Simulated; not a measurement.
# Structure of La₂S₃

La₂S₃, orthorhombic, space group Pnma (No. 62), with a = 7.427 Å, b = 4.092 Å and c = 15.510 Å. Cell and atoms were relaxed with LDA.

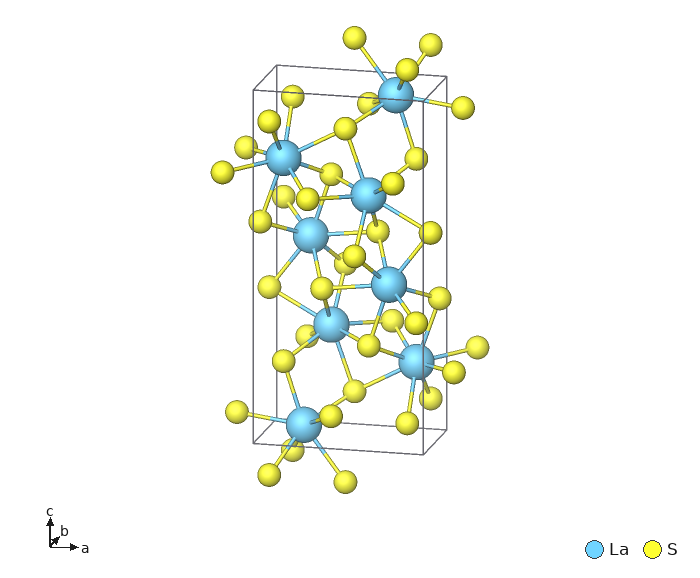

The frame is the conventional cell. Atoms beyond the cell are drawn where they complete the neighbours of those inside.

Of the 8 La atoms in the cell, 4 have eight S neighbours, two at 2.83 Å and six at 2.96–3.08 Å. The other 4 have seven S neighbours, 2.85–3.00 Å away. Each S is bound to five La. The bonds link all atoms into one three-dimensional net.

The conventional cell holds 4 formula units in 471.4 Å³, which makes a density of 5.27 g/cm³. The run says nothing on whether this crystal structure is the stable one.

Cost of the run (cell relaxation, LDA, La2S3, 20 atoms, k-mesh 4×7×2, cutoff 420 eV): 2.1 min of wall time on 4 threads of Intel Xeon Platinum 8375C at 2.90GHz (Ice Lake), shared host.
